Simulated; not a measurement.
# The self-interstitial K_i (6-fold void) in KMgF3 (Pm-3m) at charge −1, part 2 of 2

One charge state (−1) of a self-interstitial in KMgF3 (Pm-3m), run in a cell of 40 host atoms with 1 K put in.

Plane-wave PAW DFT, PBE; relaxation and single points of a defect supercell at fixed charge in a uniform background.

So far: Set-up; Relaxing the atoms, PBE.

## Step 3: Levels and charges at this geometry

Level of this step: plane-wave PAW DFT, PBE; single point of a charged defect supercell on the structure relaxed with PBE.

This run also reports how far each state near the gap is spread.

Contents of qm1.point/input.yaml:

```yaml
crystal:
  checkpoint: "../qm1.relax.run"
  host: checkpoint
total_charge: -1
basis:
  ecutwfc: 420
  xc_grid: 2
hamiltonian:
  xc: pbe
kpoints:
  mp_grid: { grid: [1, 1, 1] }
scf:
  occupations: { method: fixed }
  max_iter: 80
output:
  forces: true
  eigenvalues: true
  charged_corrections:
    epsilon: 2.07
    static_epsilon: 7.24
    defect_position: [0.25, 0.25, 1.0]
  eigenstates: { localisation: true }
  populations: true
  band_densities: [{ bands: [v1, v1] }, { bands: [c1, c1] }]
  write_density: true
  write_potential: true
  volumetric_format: npy
  elf: true
checkpoint:
  read: "../qm1.relax.run"
  write: "../qm1.point.run"
  compress: false
  write_wavefunctions: false
  write_every: 100000
```

Command:

```
> dft run input.yaml --threads 2 --pin off --max-ram 3768MiB --backend cpu --events-out ev --progress --plain --runs-dir out
```

Numbers of over 12 decimals in the logs are rounded to 6 here.

Log:

```text
[...]
crystal.checkpoint: the structure is that of <dir>, a `relax` run, at its step 9: its result, under pbe at a charge of -1 e; 41 atoms read, 0 with a starting moment; crystal.structure_sha256 for this input is
[...]
Crystal: 41 atoms, lattice volume = 532.960 Å³
Basis set: ecut = 420 eV, 10395 PW (Γ), exchange–correlation on 120×120×120 points (8 copies of the dense FFT grid, shifted against one another)
Bands: 206, of which v1, the nominal top of the filled ones, is band 165 counted from 1 (164 counted from 0)
Symmetry: 1 space group operations
[...]
k-points: 1
[...]
Stability of the state it starts from, as read at its close in the unpolarized treatment: not read negative (Ritz values of 1 − χ₀K, real part plus size of imaginary part, from 1.1 to 1.5, by its mixing steps under no symmetry)
[...]
SCF iter   1: F=—  HF=-48680.567398 eV  |F-HF|=—  |Δ(HF+E_count)|=         —  Δρ=3.79e-6  dr2=6.37e-8  ethr=6.11e-11  ⟨swp⟩=3.0  Hψ=508  notcnv=0
[...]
SCF iter   2: F=-48680.567398 eV  HF=-48680.567398 eV  |F-HF|=3.85e-9  |Δ(HF+E_count)|=   3.97e-9  Δρ=1.77e-6  dr2=2.15e-8  ethr=1.93e-11  ⟨swp⟩=7.0  Hψ=1116  notcnv=0
SCF 1 converged in 2 iterations: F = -48680.567398 eV  dr2 = 2.15e-8
[...]
SCF converged after 2 iterations
Free energy (F): -48680.567398 eV
[...]
Internal energy: -48680.567398 eV  (E = F + TS)
E sigma→0 (E₀):  -48680.567398 eV
Fermi energy:    9.682177 eV
[...]
--- Forces (eV/Å), atoms counted from 1 ---
  atom   1  K      0.00049711    -0.00025908    -0.00001093
  atom   2  Mg    -0.00381392    -0.00185542     0.00596456
  atom   3  F      0.00383596    -0.00075591    -0.00105164
  [... 1 atom left out ...]
  atom   5  F      0.00025286     0.00473842    -0.00149580
  [... 6 atoms left out ...]
  atom  12  Mg    -0.00329264     0.00348751     0.00630135
  [... 2 atoms left out ...]
  atom  15  F     -0.00049078    -0.00462856    -0.00159641
  [... 6 atoms left out ...]
  atom  22  Mg     0.00333701    -0.00408645     0.00506188
  atom  23  F     -0.00597883     0.00071083    -0.00208147
  [... 8 atoms left out ...]
  atom  32  Mg     0.00374630     0.00340726     0.00572904
  [... 8 atoms left out ...]
  atom  41  K     -0.00127462     0.00017252     0.00736764
  max |Σ_I F_I| component: 1.58e-4 eV/Å
--- Charged-cell corrections in eV (Makov–Payne, q = -1.000 e, ε = 2.070 of the electrons, 7.240 with the ions) ---
[...]
E_corr1          = +1.217189  (monopole, q²α_M/2εL)
  F Makov-Payne    = n/a  (the rows are of the electrons' constant alone; dft place-levels tells what screens the charge)
[...]
--- Band table (eV) ---
[...]
--- Löwdin populations: 41 sites ---
  site symbol       q [e]
     0      K      8.2347
     1     Mg      8.3995
     2      F      7.7845
  [... 1 atom left out ...]
     4      F      7.7845
  [... 6 atoms left out ...]
    11     Mg      8.3994
  [... 2 atoms left out ...]
    14      F      7.7845
  [... 6 atoms left out ...]
    21     Mg      8.3994
    22      F      7.7845
  [... 8 atoms left out ...]
    31     Mg      8.3994
  [... 8 atoms left out ...]
    40      K      8.2394
  spilling = 0.004641 (of n_electrons = 330.000000)
--- Band densities, each state counted as filled ---
  window                                       electrons  max residual (eV)  cut levels
  bands: [v1, v1]                               2.000000            8.3e-10           0
  bands: [c1, c1]                               2.000000             4.5e-5           0
```

Wall time 3.8 s (2 threads of Arm Neoverse V2, shared host); peak memory 0.6 GiB; 7.1 s of CPU time.

From eigenstates.tsv, first k-point; energies on the run's zero. The participation number counts the atoms that a state is spread over, of 41; bands count from 0.

```csv
spin,band,energy (eV),occupation,participation,largest share on,share
both,159,2.643,2.00,14.2,F38,0.09
both,160,2.652,2.00,19.9,F4,0.08
both,161,2.722,2.00,21.4,F4,0.07
both,162,2.740,2.00,15.7,F14,0.09
both,163,2.740,2.00,15.7,F34,0.09
both,164,9.682,2.00,40.2,F9,0.03
both,165,12.041,0.00,4.6,K1,0.30
both,166,12.479,0.00,22.4,F9,0.09
both,167,12.479,0.00,22.4,F19,0.09
both,168,12.574,0.00,29.9,K36,0.06
both,169,12.575,0.00,20.1,K6,0.09
```

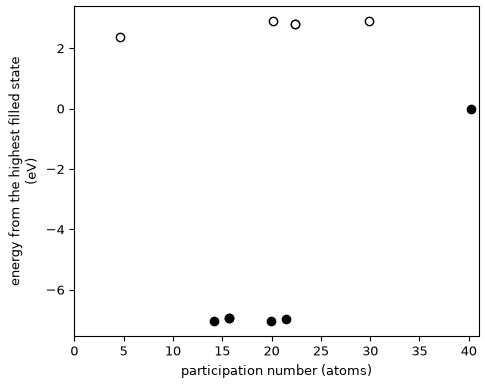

States next to the filling edge at the first k-point: energy against spread. Filled marks are occupied, open marks empty.

Under PBE at the zone centre alone, the highest filled state is spread over 40 of 41 atoms, and the lowest empty one, 2.36 eV above it, is spread over 5 of 41 atoms.

Valence electrons by atom (Löwdin), nearest atoms first, with the excess over far atoms of the same element, which can also hold differences between inequivalent host sites (the log counts sites from 0):

```csv
atom,distance from the centre (Å),electrons,excess
K41,0.75,8.239,-0.041
K1,2.08,8.235,-0.045
F3,2.16,7.785,-0.004
F15,2.16,7.785,-0.004
F5,2.16,7.785,-0.004
F23,2.16,7.785,-0.004
Mg12,2.95,8.399,0.000
Mg32,2.95,8.399,0.000
```

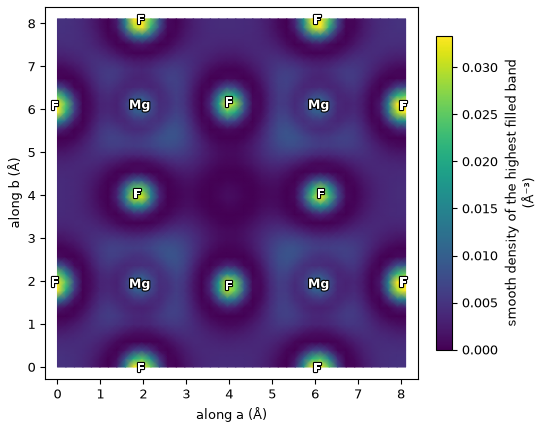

Smooth density of the highest filled band in the ab plane at fractional z = 0.000, through the centre, with atoms of Mg and F within 0.45 Å of it.

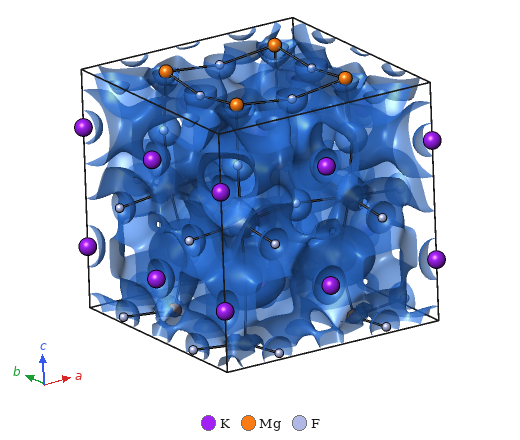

Surface of smooth density of the highest filled band = 0.0039 Å⁻³, which holds about 70 % of the integral of its size.

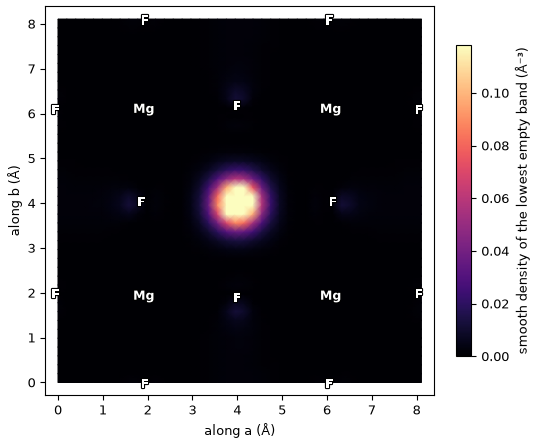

Smooth density of the lowest empty band in the ab plane at fractional z = 0.000, through the centre, with atoms of Mg and F within 0.45 Å of it.

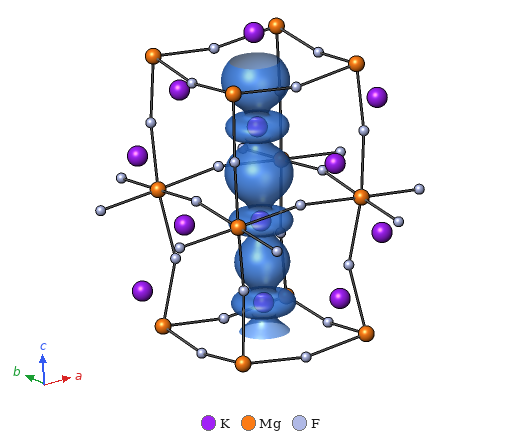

Surface of smooth density of the lowest empty band = 0.041 Å⁻³, which holds about 70 % of the integral of its size. Atoms within 5.5 Å of the centre are drawn.

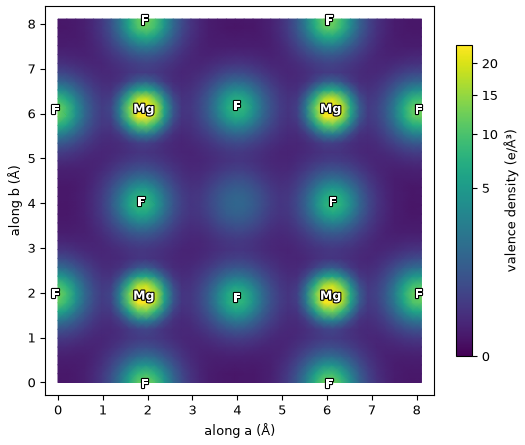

Valence density in the ab plane at fractional z = 0.000, through the centre, with atoms of Mg and F within 0.45 Å of it. It is the smooth field of the valence electrons, not physical close to the nuclei. The colour scale is stretched toward low values.

## Step 4: What came out

```
charge                                                                 : −1
total moment                                                           : none, the run has no spin polarisation
energy gained in the first finished relaxation of this state as set up : 8.04 eV, from the start as set up
largest displacement from the places given at the start                : 1.17 Å
neighbours of K41                                                      : F 2.38, F 2.39, F 2.39, F 2.39, K 2.45, F 2.79, F 2.79, F 2.80, F 2.80, K 2.83 Å
highest filled state at the first k-point                              : spread over 40 of 41 atoms
lowest empty state at the first k-point                                : 2.36 eV above it, spread over 5 of 41 atoms
```

In words: At charge −1 the cell relaxes by 8.04 eV from its start (a figure that depends in part on that start) in its first finished relaxation; after the last one (PBE) atoms stand up to 1.17 Å from the places given at the start; at the first k-point the highest filled state is spread over 40 of 41 atoms and the lowest empty one lies 2.36 eV above it. The energy fell by 8.037 eV from the randomly displaced start; against the sites as typed, K6 ends farthest off, by 1.17 Å. K41 ends 0.75 Å from where it was put, so the defect's name tells the start alone. Atoms in the farther half of the cell moved by 0.11 Å (median): the host may distort by itself, the coarse k-points may move its atoms, or the cell is too small for the defect's strain, so these moves and energies may not be those of an isolated defect. Keep in mind: sampling at the zone centre alone can move energies of charged and open-shell states by tenths of an eV or more in cells of this size; the images are only 8.1 Å apart; PBE makes the gap too small and tends to spread out bound carriers.

[Logs are printed without paths, hosts, clocks, repeated set-up lines and the standing remarks that a program may print on its own settings, such as how far it seeks lower states.]

[Hosts, paths, dates, database ids (printed as entryN), source tags and the programs' standing remarks are cut or masked in the printed files.]

[A defect's name tells the site on which it was built; relaxed atoms can leave that site.]

[For some hosts the program warned that the k-mesh of the response run may be too coarse for force constants and the static dielectric constant; such warnings are not shown here.]
